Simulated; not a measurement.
# Bi2Se3 (Paraguanajuatite): Wannier runs under varied settings

Aim: run 2 Wannier inputs for Bi2Se3 (Paraguanajuatite) as typed, and read from each log whether it ends well.

Program: an electronic-structure code. Level of theory: plane waves, PAW; the settings change from run to run, as each input shows. These are calculated values, not measurements.

**What is known from experiment.**

A gently powdered self-flux crystal gives a = 4.14 ± 0.02 Å and c = 28.701 ± 0.003 Å (hexagonal setting) at room temperature by Rietveld refinement [1]. Cooling to zero kelvin would shorten c by roughly 0.1 Å, far more than its quoted error, whereas the change in a lies within its error. In a polycrystalline, selenium-deficient Bi₂Se₂.₄ film, electron microscopy shows quintuple layers 0.955 nm thick [10], close to a third of c. Compression of powdered crystals in neon at room temperature, fitted below 8 GPa with a third-order Birch–Murnaghan equation, gives B₀ = 32.9 ± 0.8 GPa and B₀′ = 5.1 ± 0.3 [8]; the two parameters are correlated and are best compared as a pair. The Raman modes of a Bridgman crystal at 10 K lie at 38.5 (Eg), 75.5 (A1g), 135.8 (Eg) and 178.2 cm⁻¹ (A1g) [2]. Transverse optical modes at 68 ± 2 and 129 ± 2 cm⁻¹ come from 300 K infrared data on a 458 nm epitaxial film on BaF₂(111) [7]. A Debye temperature of 105.5 K from heat capacity [1] is unusually low against the usual value of about 180 K; the ratio suggests that one atom, not five, was counted per formula unit.

Photoemission from an n-doped crystal at 70 K gives a gap of 0.332 ± 0.055 eV between the bulk band edges, which the source finds to be direct at Γ [4]; optical work usually gives a smaller gap, roughly 0.2 eV. Quantum oscillations in n-type crystals give cyclotron masses, for field along c, of 0.123 ± 0.005 mₑ at 6.76 × 10¹⁷ electrons cm⁻³ and 0.1307 ± 0.002 mₑ at 1.80 × 10¹⁹ cm⁻³ [6]. For field perpendicular to c they are 0.182 ± 0.003 mₑ at the lower of these densities and 0.206 ± 0.002 mₑ at 1.17 × 10¹⁸ cm⁻³ [6]. These masses belong to the Fermi level, not the band edge. Hard X-ray photoemission from a naturally electron-doped crystal shows main valence features about 1.5 and 4 eV below the Fermi level; standing-wave analysis places the selenium part near 1.7 eV and the bismuth parts near 1.2, 3.8 and 5.5 eV [9]. A calculation for the undoped crystal needs its energy zero aligned before comparison. Core-level spin–orbit splittings are 0.86 ± 0.02 eV for Se 3d and 3.05 ± 0.02 eV for Bi 5d [5]; the Bi 4d lines lie at 440.7 and 464.6 eV [9]. At 10 K, with field along c, the ²⁰⁹Bi quadrupole splitting is 150.5 ± 0.5, 158.3 ± 0.6 and 160.5 ± 0.5 kHz in three stoichiometrically grown samples and 166 ± 2 kHz in one grown with excess selenium [3]. The first and third have similar carrier densities, so doping alone hardly explains the spread. At the same temperature and field direction, the total ²⁰⁹Bi Knight shift is 0.356 ± 0.003 % at 6.38 × 10¹⁷ carriers cm⁻³, in a crystal grown with excess selenium, and 0.619 ± 0.001 % at 1.58 × 10¹⁹ cm⁻³, in a stoichiometrically grown one [3].

Sources

[1] "Electrical, Thermal and Spectroscopic Characterization of Bulk Bi2Se3 Topological Insulator" (2017, arXiv:1703.05492)
[2] "Surface Phonons in the Topological Insulators Bi2Se3 and Bi2Te3" (2017, arXiv:1709.05330)
[3] "Nuclear magnetic resonance as a probe of electronic states of Bi2Se3" (2013, arXiv:1304.6768)
[4] "Evidence for a direct band gap in the topological insulator Bi2Se3 from theory and experiment" (2012, arXiv:1210.4477)
[5] "Experimental verification of the surface termination in the topological insulator TlBiSe$_{2}$ using core-level photoelectron spectroscopy and scanning tunneling microscopy" (2013, arXiv:1307.6634)
[6] "Hyperfine coupling and spin polarization in the bulk of the topological insulator Bi$_2$Se$_3$" (2014, arXiv:1407.1040)
[7] "Interband absorption edge in topological insulators Bi$_2$(Te$_{1-x}$Se$_x$)$_3$" (2017, arXiv:1711.08177)
[8] "High pressure transport properties of the topological insulator Bi2Se3" (2011, arXiv:1111.0098)
[9] "Orbital contributions in the element-resolved valence electronic structure of Bi2Se3" (2021, arXiv:2108.01833)
[10] "Far-infrared transparent conductors" (2023, doi:10.1038/s41377-023-01139-w)

The runs below aren't set against these values.

### Step 1. The starting structure

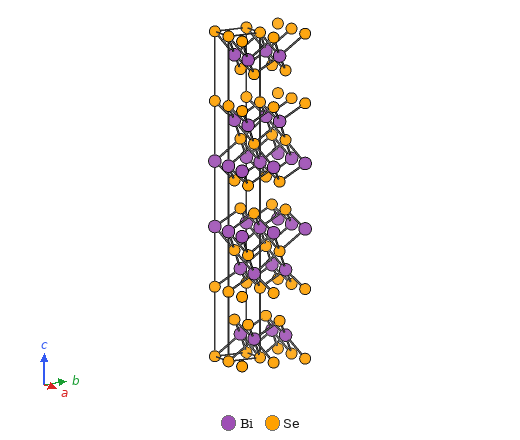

The starting structure, seen slightly off an axis (bismuth purple, selenium orange). 2×2×1 cells are drawn. Atoms on the faces are drawn again on the opposite ones. The cell drawn here is the conventional one, which holds 3 of the cells typed in the input.

Structure file:

```
Bi Se
1.0
     2.07116    1.19579    9.75341
    -2.07116    1.19579    9.75341
     0.00000   -2.39157    9.75341
Bi Se
2 3
Direct
  0.39935 0.39935 0.39935
  0.60065 0.60065 0.60065
  0.00000 0.00000 0.00000
  0.21411 0.21411 0.21411
  0.78589 0.78589 0.78589
```

The cell was relaxed beforehand with r2SCAN+rVV10; those runs aren't shown.

### Step 2. Try 1

input.yaml

```yaml
crystal:
  lattice:
    - [2.0711634285, 1.195786763, 9.753411266]
    - [-2.0711634285, 1.195786763, 9.753411266]
    - [0.0, -2.391573526, 9.753411266]
  atoms:
    - { symbol: Bi, position: [0.3993469745, 0.3993469745, 0.3993469745] }
    - { symbol: Bi, position: [0.6006530255, 0.6006530255, 0.6006530255] }
    - { symbol: Se, position: [0.0, 0.0, 0.0] }
    - { symbol: Se, position: [0.2141084314, 0.2141084314, 0.2141084314] }
    - { symbol: Se, position: [0.7858915686, 0.7858915686, 0.7858915686] }
kpoints:
  mp_grid: { grid: [6, 6, 6] }
  band_path:
    path:
      - [[0.0, 0.0, 0.0], [0.5, 0.5, 0.5], [0.8233125159047, 0.1766874840953, 0.5]]
      - [[0.5, -0.1766874840953, 0.1766874840953], [0.5, 8.147404403152e-17, 1.079505111011e-17], [0.0, 0.0, 0.0], [0.3383437420476, -0.3383437420476, -5.724434924963e-18]]
      - [[0.6616562579524, 2.159010222021e-17, 0.3383437420476], [0.5, -9.217397106541e-17, 0.5], [0.0, 0.0, 0.0]]
    npoints: 10
hamiltonian:
  xc: pbe
scf:
  occupations: { method: fixed }
  n_extra_bands: 9
output:
  forces: false
  stress: false
  eigenvalues: true
  wannier:
    kmesh: [6, 6, 6]
    projections: [{ species: Se, l: p, shell: 4 }]
    minimise: true
    write_hr: true
    conv_tol: 1.0e-08
    max_iter: 1000
    disentanglement: { window: [0.66, 13.0], frozen_window: [-3.34, 17.0] }
```

On the command line:

```
$ dft run input.yaml --threads 4 --pin off --max-ram 5529MiB --backend cpu --events-out ev --progress --plain --runs-dir out
```

Standard output:

```text
Error: invalid value for `output.wannier.disentanglement.frozen_window`: [-3.34, 17] eV must nest inside the outer window [0.66, 13] eV
```

Run time: 0.04 s. Hardware: 4 threads of Arm Neoverse V2, shared host; peak memory 0.079 GiB.

What is wrong: Refused before any calculation. The frozen window reaches beyond the outer window. Cure: keep the frozen window inside the outer one.

### Step 3. Try 2

input.yaml, as its differences from that of step 2:

```diff
@@ -23,3 +23,3 @@
   occupations: { method: fixed }
-  n_extra_bands: 9
+  n_extra_bands: 20
 output:
@@ -30,3 +30,7 @@
     kmesh: [6, 6, 6]
-    projections: [{ species: Se, l: p, shell: 4 }]
+    projections:
+      - { species: Se, l: s, shell: 4 }
+      - { species: Se, l: p, shell: 4 }
+      - { species: Bi, l: s, shell: 6 }
+      - { species: Bi, l: p, shell: 6 }
     minimise: true
@@ -35,2 +39,3 @@
     max_iter: 1000
-    disentanglement: { window: [0.66, 13.0], frozen_window: [-3.34, 17.0] }
+    disentanglement: { window: [-17.34, 25.0], frozen_window: [0.66, 10.5] }
+    stability_check: false
```

On the command line:

```
$ dft run input.yaml --threads 4 --pin off --max-ram 5529MiB --backend cpu --events-out ev --progress --plain --runs-dir out
```

Standard output:

```text
Warning: RAYON_NUM_THREADS=4 ignored (pool sized by the plan → 4); use --threads N
basis.fft_grid_basis auto: the FFT boxes are laid along the combinations [[1, 0, -1], [0, 1, -1], [0, 0, 1]] of the cell's own vectors, 4.142, 4.142 and 10.042 Å long. The dense box has 30×30×72 points. Along the cell's own vectors, as sized, it would have 72×72×72, 5.76 times as many. Of the 12 symmetry operations that the crystal satisfies within crystal.symmetry.tolerance (time reversal apart; of a slab, those that keep its plane) the dense box along the cell's own vectors carries 12, and the one as laid loses 8 of those. basis.fft_grid_basis: typed keeps the cell's own vectors: state it where this run's energies or levels are differenced outside the engine with another run's, or held beside a run that keeps those vectors.
scf.n_extra_bands = 20 over 39 filled bands (N_el = 78.0): the run solves 59 bands
Engine: dft, aarch64-unknown-linux-gnu
Pseudopotentials: kind: paw
Pseudopotential: Bi, paw, valence charge 15, recommended cutoff 420 eV (normal), Bi.paw
Pseudopotential: Se, paw, valence charge 16, recommended cutoff 420 eV (normal), Se.paw
Functional definition: PBE
  parameter kappa = 0.804
  parameter beta = 0.06672455060314922
  exchange = pbe_x(kappa = kappa, mu = beta*pi^2/3)
  correlation = pbe_c(beta = beta)
Crystal: 5 atoms, lattice volume = 144.936 Å³
Basis set: ecut = 420 eV, 2787 PW (Γ), FFT grids on a1−a3, a2−a3, a3
Bands: 59, of which v1, the nominal top of the filled ones, is band 39 counted from 1 (38 counted from 0)
Symmetry: 12 space group operations
Space group: R-3m (ITA 166), of the structure as read, at distance tolerance 5.3e-5 Å
k-points: 32 of 216
Non-local potential: Bi, projectors of the file, l = 0: 2, l = 1: 2, l = 2: 2, l = 3: 2
Non-local potential: Se, projectors of the file, l = 0: 2, l = 1: 2, l = 2: 3, l = 3: 1
PAW form: soft (Blöchl's): semilocal exchange-correlation on the pseudo side does not see the compensation charge
PAW one-centre angular grid: Bi, 590 points (default); XC on 64 Gauss nodes
PAW one-centre angular grid: Se, 590 points (default); XC on 64 Gauss nodes
Initial density: superposition of atomic densities (neutral atoms: chi_scale 0, normalization atom), corrected by the library's trained network
Initial wavefunctions: pseudopotential atomic-orbital guess
Functional: x = pbe(κ = 0.804, μ = 0.2195149727645171), c = pbe(β = 0.06672455060314922)
SCF iter   1: F=—  HF=-41202.246600 eV  |F-HF|=—  |Δ(HF+E_count)|=         —  Δρ=1.34e-3  dr2=4.51e-3  ethr=1.77e-3  ⟨swp⟩=4.9  Hψ=6125  notcnv=0  defer=562
preconditioner: auto → Resta (q_TF=auto, 2.461 Å⁻¹)  ε∞=2.5  [insulator: Δε(μ)=0.337 eV  Ē_g=13.386 eV  n_scr=42 (ndim 8)  ℏωp=16.3 eV  f_vac=0.047  ε∞_Penn≈2.5]
SCF iter   2: F=—  HF=-41202.244647 eV  |F-HF|=—  |Δ(HF+E_count)|=   1.95e-3  Δρ=6.85e-4  dr2=1.59e-3  ethr=5.78e-6  ⟨swp⟩=2.6  Hψ=3037  notcnv=0  defer=574
SCF iter   3: F=—  HF=-41202.244676 eV  |F-HF|=—  |Δ(HF+E_count)|=   2.95e-5  Δρ=3.95e-4  dr2=5.46e-4  ethr=2.03e-6  ⟨swp⟩=2.0  Hψ=1709  notcnv=0  defer=573
SCF iter   4: F=—  HF=-41202.244736 eV  |F-HF|=—  |Δ(HF+E_count)|=   5.95e-5  Δρ=1.91e-4  dr2=5.66e-5  ethr=7.00e-7  ⟨swp⟩=1.7  Hψ=1568  notcnv=0  defer=540
SCF iter   5: F=—  HF=-41202.244773 eV  |F-HF|=—  |Δ(HF+E_count)|=   3.72e-5  Δρ=7.85e-5  dr2=1.01e-5  ethr=7.26e-8  ⟨swp⟩=2.0  Hψ=1865  notcnv=0  defer=448
SCF iter   6: F=—  HF=-41202.244784 eV  |F-HF|=—  |Δ(HF+E_count)|=   1.15e-5  Δρ=2.06e-5  dr2=7.23e-7  ethr=1.30e-8  ⟨swp⟩=2.1  Hψ=2392  notcnv=0  defer=465
SCF iter   7: F=-41202.244785 eV  HF=-41202.244785 eV  |F-HF|=1.09e-7  |Δ(HF+E_count)|=   9.08e-7  Δρ=5.90e-6  dr2=5.30e-8  ethr=1.28e-10  ⟨swp⟩=13.5  Hψ=12263  notcnv=0
SCF 1 converged in 7 iterations: F = -41202.244785 eV  dr2 = 5.30e-8
NSCF: frozen V_eff on 73 k-points
NSCF: frozen V_eff on 35 k-points
the Wannier pass solved 35 of the 216 points of its mesh, and has the states at the others by symmetry: states obtained by the crystal's operations at points that were solved too leave a residual of 3.65e-13 eV (read by the count's bands and the next), within 8.33e-6 eV
NSCF: frozen V_eff on 35 k-points
the Wannier pass solved 35 of the 216 points of its mesh, and has the states at the others by symmetry: states obtained by the crystal's operations at points that were solved too leave a residual of 7.90e-13 eV (read by the count's bands and the next), within 8.33e-6 eV
SCF converged after 7 iterations
Free energy (F): -41202.244785 eV
Harris-Foulkes:  -41202.244785 eV  (|F-HF|=1.09e-7)
Internal energy: -41202.244785 eV  (E = F + TS)
E sigma→0 (E₀):  -41202.244785 eV
Fermi energy:    8.655375 eV
--- Per-component energies (eV) ---
  E_band       = -1362.200872
  E_kinetic    = 957.477671
  E_local      = -10566.292525  (includes V_loc(G=0)·N_el)
  E_nonlocal   = -663.313124
  E_hartree    = 4704.575265
  E_xc         = -616.803221
  E_vxc        = -584.593034  (∫ρ·V_xc dr)
  E_paw        = -27059.105357  (= ΣΔE_a)
  E_vpaw       = 85.375481  (= ΣTr[D̂ρ^β])
  E_aug_tail   = -0.002606  (compensation charges beyond the density's cutoff)
  E_ewald      = -7958.780889
  E_smearing   = -0.000000  (= −TS)
  E_closure    = -0.000000  (closes the sum)
  Σ components = -41202.244785   (vs F -41202.244785, Δ=0.00e0)
--- Band table (eV; the first three rows and the last of 32) ---
  k-point 0: bands = ["-38.5870", "-38.5870", "-38.5869", "-38.5869", "-38.5812", "-38.5812", "-38.5809", "-38.5809", "-38.5782", "-38.5781", "-38.4869", "-38.4783", "-38.4783", "-38.4471", "-38.4471", "-14.3716", "-14.3716", "-14.3698", "-14.3698", "-14.3602", "-14.3577", "-14.3495", "-14.3495", "-14.3469", "-14.3469", "-5.6239", "-4.9539", "-4.0218", "-0.8001", "0.0582", "6.6452", "6.6590", "6.8984", "6.8984", "6.9821", "6.9821", "7.5500", "7.5500", "8.6554", "9.0033", "10.2165", "10.2165", "10.8815", "11.4536", "11.4536", "14.6257", "15.7008", "15.7579", "15.7579", "15.9648", "16.7084", "16.7084", "17.4226", "17.5248", "17.5248", "18.0726", "18.4937", "19.7341", "19.7341"]
  k-point 1: bands = ["-38.5870", "-38.5870", "-38.5869", "-38.5869", "-38.5812", "-38.5812", "-38.5810", "-38.5809", "-38.5781", "-38.5781", "-38.4868", "-38.4783", "-38.4783", "-38.4471", "-38.4470", "-14.3754", "-14.3729", "-14.3654", "-14.3636", "-14.3568", "-14.3543", "-14.3525", "-14.3503", "-14.3498", "-14.3468", "-5.3742", "-4.7380", "-3.8857", "-0.9481", "-0.2478", "5.4141", "5.6288", "6.1251", "6.2709", "6.8251", "7.4877", "7.4881", "7.6607", "8.0576", "10.0727", "10.5515", "10.8128", "10.9767", "11.5783", "12.1466", "13.9611", "14.8492", "16.0810", "16.1830", "16.5442", "16.7939", "17.0910", "17.5751", "18.5430", "18.6216", "19.0035", "19.3126", "19.5276", "19.7264"]
  k-point 2: bands = ["-38.5870", "-38.5869", "-38.5869", "-38.5868", "-38.5813", "-38.5812", "-38.5810", "-38.5809", "-38.5781", "-38.5781", "-38.4868", "-38.4784", "-38.4783", "-38.4471", "-38.4469", "-14.3852", "-14.3811", "-14.3614", "-14.3577", "-14.3569", "-14.3547", "-14.3462", "-14.3462", "-14.3441", "-14.3432", "-4.6765", "-4.2004", "-3.6153", "-1.5276", "-0.9959", "3.9850", "5.0486", "5.4426", "5.6728", "6.1294", "6.4278", "7.2953", "7.5174", "8.1335", "9.7907", "10.8809", "11.1158", "11.8012", "12.4363", "13.0258", "13.2130", "15.2996", "15.9662", "17.3566", "17.4541", "17.6346", "17.8552", "18.5096", "19.4046", "19.5909", "19.7031", "19.9140", "20.3724", "21.3236"]
  k-point 31: bands = ["-38.5870", "-38.5870", "-38.5869", "-38.5869", "-38.5812", "-38.5812", "-38.5809", "-38.5809", "-38.5782", "-38.5781", "-38.4869", "-38.4783", "-38.4783", "-38.4471", "-38.4471", "-14.3716", "-14.3716", "-14.3698", "-14.3698", "-14.3601", "-14.3578", "-14.3496", "-14.3496", "-14.3468", "-14.3468", "-5.5167", "-5.1886", "-3.8081", "-1.1368", "0.3524", "6.1241", "6.8262", "6.8262", "7.1501", "7.1501", "7.2779", "7.4226", "7.4226", "8.2646", "9.3185", "10.4395", "10.4395", "10.8312", "11.2045", "11.2045", "14.5959", "15.5135", "15.5135", "15.7873", "15.9852", "17.1772", "17.6303", "17.6303", "17.7100", "17.9721", "17.9721", "18.5222", "18.7715", "18.7715"]
Wannier search: line search 1 of at most 1000: gauge-dependent spread (as the search counts it) 13.2451661 Å², largest recent change 1.5e0 Å² against conv_tol 1.0e-8 Å², 0 stops escaped
Wannier search: line search 100 of at most 1000: gauge-dependent spread (as the search counts it) 8.2652276 Å², largest recent change 3.4e-2 Å² against conv_tol 1.0e-8 Å², 0 stops escaped
Wannier search: line search 200 of at most 1000: gauge-dependent spread (as the search counts it) 7.7523877 Å², largest recent change 6.1e-4 Å² against conv_tol 1.0e-8 Å², 0 stops escaped
Wannier search: line search 300 of at most 1000: gauge-dependent spread (as the search counts it) 7.7062166 Å², largest recent change 3.9e-4 Å² against conv_tol 1.0e-8 Å², 0 stops escaped
Wannier search: line search 400 of at most 1000: gauge-dependent spread (as the search counts it) 7.6763876 Å², largest recent change 2.3e-4 Å² against conv_tol 1.0e-8 Å², 0 stops escaped
Wannier search: line search 500 of at most 1000: gauge-dependent spread (as the search counts it) 7.6597797 Å², largest recent change 1.2e-4 Å² against conv_tol 1.0e-8 Å², 0 stops escaped
Wannier search: line search 600 of at most 1000: gauge-dependent spread (as the search counts it) 7.6513592 Å², largest recent change 6.5e-5 Å² against conv_tol 1.0e-8 Å², 0 stops escaped
Wannier search: line search 700 of at most 1000: gauge-dependent spread (as the search counts it) 7.4859770 Å², largest recent change 9.3e-3 Å² against conv_tol 1.0e-8 Å², 0 stops escaped
Wannier search: line search 800 of at most 1000: gauge-dependent spread (as the search counts it) 6.6870769 Å², largest recent change 1.7e-3 Å² against conv_tol 1.0e-8 Å², 0 stops escaped
Wannier search: line search 900 of at most 1000: gauge-dependent spread (as the search counts it) 6.6386063 Å², largest recent change 7.5e-5 Å² against conv_tol 1.0e-8 Å², 0 stops escaped
Wannier search: line search 1000 of at most 1000: gauge-dependent spread (as the search counts it) 6.6361472 Å², largest recent change 2.1e-5 Å² against conv_tol 1.0e-8 Å², 0 stops escaped
Error: MLWF gauge products (tight-binding model / AHC scan) refused: spread minimisation did not converge (1000 line searches; its last line searches changed the spread by 2.1e-5 Å² at most; in the .spreads.toml file omega_d_ang2 is 1.331e-2 of an omega_total_ang2 of 3.281e1) — output.wannier.max_iter raises the budget of line searches: a rerun under a larger one that converges, or whose omega_d_ang2 + omega_od_ang2 ends lower by much more than its last changes, shows that the search was still descending; failing that, if its last changes of the spread are small and the .spreads.toml file's omega_d_ang2 is a small part of its omega_total_ang2, the search rests on a plateau: set output.wannier.conv_tol a little above those changes (a looser conv_tol leaves a stop farther from its stationary point); if not, a looser conv_tol would pass a gauge far from the minimum: give the search better projections (output.wannier.projections)
```

It took 37 s on 4 threads of Arm Neoverse V2, shared host; peak memory 1.2 GiB.

The run did not converge. The last message names the cause.

### Step 4. Summary

| try | settings | ended | fault | time |
| --- | --- | --- | --- | --- |
| 1 | PBE, 9 functions, 6×6×6, window 0.66 to 13 eV, frozen -3.34 to 17 eV | refused | the frozen window reaches beyond the outer window | 0.04 s |
| 2 | PBE, 20 functions, 6×6×6, window -17.34 to 25 eV, frozen 0.66 to 10.5 eV | not converged | see the message | 37 s |

**Reading.** 1 refused, 1 not converged. No run passed without a fault or warning, so no result is quoted.
